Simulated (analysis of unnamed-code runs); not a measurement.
# A hopping polaron: hole on Br in LuBrO

In LuBrO (P4/nmm) one electron was removed, and the hole traps itself on a Br atom with the lattice distorted round it. The picture follows the energy (PBEsol+U, 54 atoms) while all atoms move in a straight line from the structure with the hole on one atom to that with it on another, 3.7 Å away, keeping the lowest state found at each point.

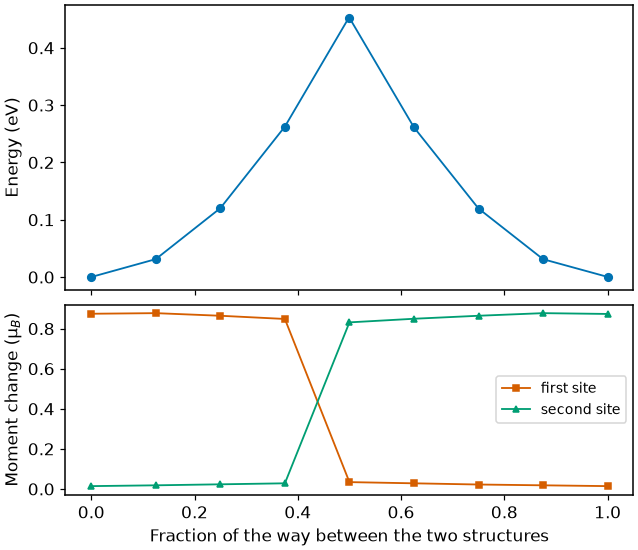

The energy rises to about 0.45 eV, where the state with the hole on the first atom crosses that with it on the second, 0.50 of the way along, and both ends are alike. At the start the hole sits on the first Br atom, whose moment differs from that in the host by 0.87 μB; at the end it sits on the second. The straight line between the structures isn't the lowest path, and only a few of its points were run, so this is a rough figure for the barrier. Both the trapping and the barrier depend on the U that was chosen. A hole shared by two neighbouring anions wasn't compared. The host's structure is taken as given; whether LuBrO has it at room conditions isn't tested.

Unless a measurement is named, the values are calculated.

Wall times in the study that this comes from, which may hold more runs than are used here (LuBrO, 54 atoms, k-mesh 1×1×1, cutoff 420 eV), all on 8 threads of Arm Neoverse V2, shared host:

| run | level | charge | runs | wall time |
| --- | --- | --- | --- | --- |
| relaxation of atoms | PBEsol+U | 0 | 1 | 32 s |
| relaxation of atoms | PBEsol+U, spin-polarised | +1 | 2 | 4.8 to 6.1 min each |
| SCF, from a saved state | PBEsol+U, spin-polarised | +1 | 10 | 38 to 60 s each |
| SCF | PBEsol+U, spin-polarised | +1 | 1 | 85 s |

Each time is that of one step. Some steps read the files of earlier runs, which need not all be listed here.
